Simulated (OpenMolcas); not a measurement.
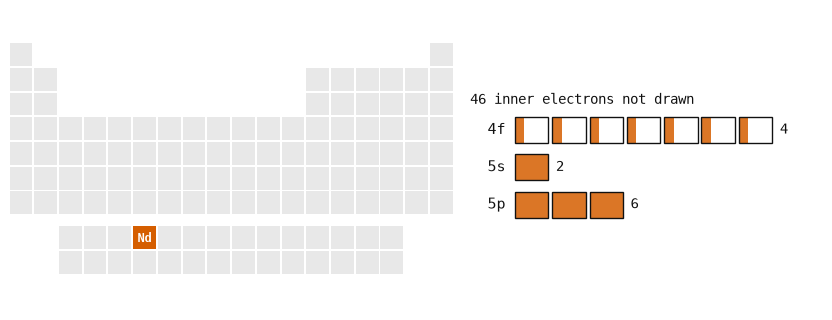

Left, the place of neodymium in the periodic table; right, the outer shells of the leading configuration of the lowest level: a box for each of the 2l + 1 orbitals, shaded by the share of the shell that is filled, with the electron count at the right.

Nd²⁺: multiconfigurational calculation (part 1 of 2)

Nd²⁺, among 12 point charges of −1 e at 3.02 Å, cuboctahedron (Oh), whose field is part of the energies. Computed at this level: state-averaged CASSCF, active space 4 electrons in the shell 4f, basis ANO-RCC-VDZP, DKH2 scalar Hamiltonian, spin-orbit coupling by RASSI with atomic mean-field integrals (OpenMolcas).

### Input
```
&GATEWAY
Coord
1

Nd 0.0 0.0 0.0
Basis=ANO-RCC-VDZP
Group=XYZ
NoMove
AngMom=0.0 0.0 0.0
AMFI
XField
6 Angstrom 0
2.135462 2.135462 0.000000 -1.000000
2.135462 -2.135462 0.000000 -1.000000
0.000000 2.135462 2.135462 -1.000000
0.000000 2.135462 -2.135462 -1.000000
2.135462 0.000000 2.135462 -1.000000
2.135462 0.000000 -2.135462 -1.000000
&SEWARD
&RASSCF
FileOrb=start.orb
Symmetry=1
Spin=5
nActEl=4 0 0
Inactive=15 12
Ras2=0 7
CIRoot=35 35 1
SDav=35
CIMx=300
Iter=120 100
PrWF=0.3
OrbListing=Nothing
MaxOrb=0
>>> COPY $Project.JobIph JOB001
&RASSCF
FileOrb=start.orb
Symmetry=1
Spin=3
nActEl=4 0 0
Inactive=15 12
Ras2=0 7
CIRoot=162 162 1
SDav=210
CIMx=300
Iter=120 100
PrWF=0.3
OrbListing=Nothing
MaxOrb=0
CIOnly
>>> COPY $Project.JobIph JOB002
&RASSCF
FileOrb=start.orb
Symmetry=1
Spin=1
nActEl=4 0 0
Inactive=15 12
Ras2=0 7
CIRoot=162 162 1
SDav=196
CIMx=300
Iter=120 100
PrWF=0.3
OrbListing=Nothing
MaxOrb=0
CIOnly
>>> COPY $Project.JobIph JOB003
&RASSI
NrOfJobIphs=3 33 106 31
1 2 3 4 5 6 7 8 9 10 11 12 13 14 15 16 17 18 19 20 21 22 23 24 25 26 27
28 29 30 31 32 33
1 2 3 4 5 6 7 8 9 10 11 12 13 14 15 16 17 18 19 20 21 22 23 24 25 26 27
28 29 30 31 32 33 34 35 36 37 38 39 40 41 42 43 44 45 46 47 48 49 50 51
52 53 54 55 56 57 58 59 60 61 62 63 64 65 66 67 68 69 70 71 72 73 74 75
76 77 78 79 80 81 82 83 84 85 86 87 88 89 90 91 92 93 94 95 96 97 98 99
100 101 102 103 104 105 106
1 2 3 4 5 6 7 8 9 10 11 12 13 14 15 16 17 18 19 20 21 22 23 24 25 26 27
28 29 30 31
IphNames
JOB001
JOB002
JOB003
EJob
SpinOrbit
DIPRint=1.0
SOCoupling=1000.0
Subsets=2
Property=9
'ANGMOM' 1 'ANGMOM' 2 'ANGMOM' 3 'MLTPL  1' 1 'MLTPL  1' 2 'MLTPL  1' 3
'AMFI' 1 'AMFI' 2 'AMFI' 3
SOProperty=3
'ANGMOM' 1 'ANGMOM' 2 'ANGMOM' 3
```

The file start.orb holds starting orbitals from an earlier step. A driver script formed the levels outside the program, from RASSI's spin-orbit matrix and the active-space energies, averaged over the components of each term or state.

Run as:
```bash
OMP_NUM_THREADS=1 MOLCAS_MEM=2252 MOLCAS_PROJECT=a pymolcas a.inp > a.log  # once for each step of the input, in one work folder
```

### Log (extracts)
```
--- SEWARD ---
Basis set label: ND.ANO-RCC...7S6P4D2F1G.

      Electronic valence basis set:
      ------------------
      Associated Effective Charge  60.000000 au
      Associated Actual Charge     60.000000 au
      Nuclear Model: Point charge

      Shell  nPrim  nBasis  Cartesian Spherical Contaminant
         s      25       7        X
         p      22       6        X
         d      15       4                 X
         f      11       2                 X
         g       4       1                 X
                  Relativistic Douglas-Kroll-Hess integrals:
                    - DKH order of Hamiltonian: 2
                    - DKH order of Properties : 0
                  Atomic mean-field integrals
--- RASSCF ---
Wave function specifications:
      -----------------------------

      Number of closed shell electrons          54
      Number of electrons in active shells       4
      Max number of holes in RAS1 space          0
      Max nr of electrons in RAS3 space          0
      Number of inactive orbitals               27
      Number of active orbitals                  7
      Number of secondary orbitals              34
      Spin quantum number                      2.0
      State symmetry                             1
Orbital specifications:
      -----------------------

      Symmetry species                           1   2
                                                ag  au
      Frozen orbitals                            0   0
      Inactive orbitals                         15  12
      Active orbitals                            0   7
      RAS1 orbitals                              0   0
      RAS2 orbitals                              0   7
      RAS3 orbitals                              0   0
      Secondary orbitals                        21  13
      Deleted orbitals                           0   0
      Number of basis functions                 36  32
      Number of CSFs                            35
      Number of root(s) required                35
      Iter CI   SX   CI       RASSCF       Energy    max ROT     max BLB   max BLB  Level Ln srch  Step   QN
          iter iter root      energy       change     param      element    value   shift minimum  type update
 Nr of preliminary CI iterations:   1
      Total energies have been shifted. Add                -9000.00 au
        1   1    8    0  -619.60343104    0.00E+00  -3.36E-02   14  27 1  4.26E-02*  0.76   0.00    SX    NO
        2   1    8    0  -619.61185145   -8.42E-03*  6.58E-03   12  25 1 -2.68E-02*  0.67   0.00    SX    NO
        3   1    7    0  -619.61273682   -8.85E-04* -3.93E-03   10  23 1  5.59E-03*  0.70   0.00    SX    NO
        4   1    7    0  -619.61286195   -1.25E-04*  8.45E-04   12  25 1 -3.04E-03*  0.69   0.00    SX    NO
        5   1    7    0  -619.61288074   -1.88E-05* -3.63E-04   11  24 1  7.66E-04*  0.69   0.87    QN   YES
        6   1    6    0  -619.61288420   -3.46E-06* -1.81E-04   11  21 2  4.42E-04*  0.69   1.50    LS   YES
        7   1    6    0  -619.61288463   -4.30E-07*  1.16E-04   11  21 2  2.87E-04*  0.69   1.00    QN   YES
        8   1    5    0  -619.61288479   -1.63E-07*  2.79E-05   15  16 1 -7.13E-05   0.69   1.21    QN   YES
        9   1    5    0  -619.61288481   -1.03E-08*  8.40E-06   15  16 1 -3.33E-05   0.69   1.19    QN   YES
       10   1    4    0  -619.61288481   -8.31E-10  -1.86E-06   15  16 1 -5.70E-06   0.69   1.23    QN   YES
      Convergence after 10 iterations
       11   1    4    0  -619.61288481   -8.19E-11  -1.86E-06   15  17 1  8.47E-07   0.69   1.23    QN   YES
      Natural orbitals and occupation numbers for root  1
      sym 2:   0.162156   1.000000   0.837844   0.837844   0.162156   0.162156   0.837844
      Natural orbitals and occupation numbers for root  2
      sym 2:   0.900020   0.113881   0.324532   0.950418   0.741978   0.274541   0.694630
      Natural orbitals and occupation numbers for root  3
      sym 2:   0.954720   0.370025   0.072357   0.934159   0.663539   0.638504   0.366696
::    RASSCF root number  1 Total energy:  -9619.67405394
::    RASSCF root number  2 Total energy:  -9619.67384622
::    RASSCF root number  3 Total energy:  -9619.67384622
::    RASSCF root number  4 Total energy:  -9619.67384622
::    RASSCF root number  5 Total energy:  -9619.67363423
::    RASSCF root number  6 Total energy:  -9619.67363423
::    RASSCF root number  7 Total energy:  -9619.67348520
::    RASSCF root number  8 Total energy:  -9619.67348520
::    RASSCF root number  9 Total energy:  -9619.67348520
::    RASSCF root number 10 Total energy:  -9619.67346514
::    RASSCF root number 11 Total energy:  -9619.67330148
::    RASSCF root number 12 Total energy:  -9619.67330148
::    RASSCF root number 13 Total energy:  -9619.67330148
::    RASSCF root number 14 Total energy:  -9619.61307022
::    RASSCF root number 15 Total energy:  -9619.61307022
::    RASSCF root number 16 Total energy:  -9619.61307022
::    RASSCF root number 17 Total energy:  -9619.61288870
::    RASSCF root number 18 Total energy:  -9619.61275565
::    RASSCF root number 19 Total energy:  -9619.61275565
::    RASSCF root number 20 Total energy:  -9619.61275565
::    RASSCF root number 21 Total energy:  -9619.61271409
::    RASSCF root number 22 Total energy:  -9619.57842456
::    RASSCF root number 23 Total energy:  -9619.57842456
::    RASSCF root number 24 Total energy:  -9619.57842456
::    RASSCF root number 25 Total energy:  -9619.57831037
::    RASSCF root number 26 Total energy:  -9619.57831037
::    RASSCF root number 27 Total energy:  -9619.57805500
::    RASSCF root number 28 Total energy:  -9619.57805500
::    RASSCF root number 29 Total energy:  -9619.57805500
::    RASSCF root number 30 Total energy:  -9619.57769352
--- RASSCF ---
Wave function specifications:
      -----------------------------

      Number of closed shell electrons          54
      Number of electrons in active shells       4
      Max number of holes in RAS1 space          0
      Max nr of electrons in RAS3 space          0
      Number of inactive orbitals               27
      Number of active orbitals                  7
      Number of secondary orbitals              34
      Spin quantum number                      1.0
      State symmetry                             1
Orbital specifications:
      -----------------------

      Symmetry species                           1   2
                                                ag  au
      Frozen orbitals                            0   0
      Inactive orbitals                         15  12
      Active orbitals                            0   7
      RAS1 orbitals                              0   0
      RAS2 orbitals                              0   7
      RAS3 orbitals                              0   0
      Secondary orbitals                        21  13
      Deleted orbitals                           0   0
      Number of basis functions                 36  32
      Number of CSFs                           210
      Number of root(s) required               162
      Iter CI   SX   CI       RASSCF       Energy    max ROT     max BLB   max BLB  Level Ln srch  Step   QN
          iter iter root      energy       change     param      element    value   shift minimum  type update
 Nr of preliminary CI iterations:   1
        1   1    0    0 -9619.53084565    0.00E+00   0.00E+00   16  29 2 -5.90E-03*  0.00   0.00    SX    NO
      Natural orbitals and occupation numbers for root  1
      sym 2:   0.543426   0.585621   0.563063   0.595844   0.552948   0.581530   0.577567
      Natural orbitals and occupation numbers for root  2
      sym 2:   0.540914   0.580944   0.595765   0.590401   0.561346   0.555021   0.575611
      Natural orbitals and occupation numbers for root  3
      sym 2:   0.595566   0.590503   0.541172   0.580844   0.575417   0.555324   0.561174
::    RASSCF root number  1 Total energy:  -9619.60177292
::    RASSCF root number  2 Total energy:  -9619.60177292
::    RASSCF root number  3 Total energy:  -9619.60177292
::    RASSCF root number  4 Total energy:  -9619.60174960
::    RASSCF root number  5 Total energy:  -9619.60174960
::    RASSCF root number  6 Total energy:  -9619.60174522
::    RASSCF root number  7 Total energy:  -9619.60174522
::    RASSCF root number  8 Total energy:  -9619.60174522
::    RASSCF root number  9 Total energy:  -9619.60173993
::    RASSCF root number 10 Total energy:  -9619.60167374
::    RASSCF root number 11 Total energy:  -9619.60167374
::    RASSCF root number 12 Total energy:  -9619.60167374
::    RASSCF root number 13 Total energy:  -9619.60166439
::    RASSCF root number 14 Total energy:  -9619.60166439
::    RASSCF root number 15 Total energy:  -9619.60166439
::    RASSCF root number 16 Total energy:  -9619.58181810
::    RASSCF root number 17 Total energy:  -9619.58181810
::    RASSCF root number 18 Total energy:  -9619.58181810
::    RASSCF root number 19 Total energy:  -9619.58181691
::    RASSCF root number 20 Total energy:  -9619.58181691
::    RASSCF root number 21 Total energy:  -9619.58181691
::    RASSCF root number 22 Total energy:  -9619.58144168
::    RASSCF root number 23 Total energy:  -9619.58144168
::    RASSCF root number 24 Total energy:  -9619.58140200
::    RASSCF root number 25 Total energy:  -9619.58140200
::    RASSCF root number 26 Total energy:  -9619.58140200
::    RASSCF root number 27 Total energy:  -9619.57407697
::    RASSCF root number 28 Total energy:  -9619.57407697
::    RASSCF root number 29 Total energy:  -9619.57400667
::    RASSCF root number 30 Total energy:  -9619.57400667
--- RASSCF ---
Wave function specifications:
      -----------------------------

      Number of closed shell electrons          54
      Number of electrons in active shells       4
      Max number of holes in RAS1 space          0
      Max nr of electrons in RAS3 space          0
      Number of inactive orbitals               27
      Number of active orbitals                  7
      Number of secondary orbitals              34
      Spin quantum number                      0.0
      State symmetry                             1
Orbital specifications:
      -----------------------

      Symmetry species                           1   2
                                                ag  au
      Frozen orbitals                            0   0
      Inactive orbitals                         15  12
      Active orbitals                            0   7
      RAS1 orbitals                              0   0
      RAS2 orbitals                              0   7
      RAS3 orbitals                              0   0
      Secondary orbitals                        21  13
      Deleted orbitals                           0   0
      Number of basis functions                 36  32
      Number of CSFs                           196
      Number of root(s) required               162
      Iter CI   SX   CI       RASSCF       Energy    max ROT     max BLB   max BLB  Level Ln srch  Step   QN
          iter iter root      energy       change     param      element    value   shift minimum  type update
 Nr of preliminary CI iterations:   1
        1   1    0    0 -9619.46989217    0.00E+00   0.00E+00   16  29 2 -1.01E-02*  0.00   0.00    SX    NO
      Natural orbitals and occupation numbers for root  1
      sym 2:   0.223960   0.886692   0.403365   0.728036   0.720273   0.347872   0.689804
      Natural orbitals and occupation numbers for root  2
      sym 2:   0.728406   0.886692   0.719285   0.690013   0.218880   0.396642   0.360082
      Natural orbitals and occupation numbers for root  3
      sym 2:   0.370418   0.886692   0.695855   0.712674   0.205615   0.403202   0.725544
::    RASSCF root number  1 Total energy:  -9619.55800072
::    RASSCF root number  2 Total energy:  -9619.55800072
::    RASSCF root number  3 Total energy:  -9619.55800072
::    RASSCF root number  4 Total energy:  -9619.55786516
::    RASSCF root number  5 Total energy:  -9619.55786516
::    RASSCF root number  6 Total energy:  -9619.55783218
::    RASSCF root number  7 Total energy:  -9619.55783218
::    RASSCF root number  8 Total energy:  -9619.55783218
::    RASSCF root number  9 Total energy:  -9619.55780121
::    RASSCF root number 10 Total energy:  -9619.55764782
::    RASSCF root number 11 Total energy:  -9619.55764782
::    RASSCF root number 12 Total energy:  -9619.55764782
::    RASSCF root number 13 Total energy:  -9619.55749260
::    RASSCF root number 14 Total energy:  -9619.55749260
::    RASSCF root number 15 Total energy:  -9619.55749260
::    RASSCF root number 16 Total energy:  -9619.55749160
::    RASSCF root number 17 Total energy:  -9619.55749160
::    RASSCF root number 18 Total energy:  -9619.54458205
::    RASSCF root number 19 Total energy:  -9619.54458205
::    RASSCF root number 20 Total energy:  -9619.54458205
::    RASSCF root number 21 Total energy:  -9619.54455349
::    RASSCF root number 22 Total energy:  -9619.54455349
::    RASSCF root number 23 Total energy:  -9619.53502745
::    RASSCF root number 24 Total energy:  -9619.53467812
::    RASSCF root number 25 Total energy:  -9619.53467812
::    RASSCF root number 26 Total energy:  -9619.53467812
::    RASSCF root number 27 Total energy:  -9619.53442516
::    RASSCF root number 28 Total energy:  -9619.53442516
::    RASSCF root number 29 Total energy:  -9619.53410067
::    RASSCF root number 30 Total energy:  -9619.53410067
```

(Continued in part 2.) Outcome of the run: converged.

Cost: the OpenMolcas run behind this took 70 s of wall time on one thread of Arm Neoverse V1. The host was shared with other jobs.
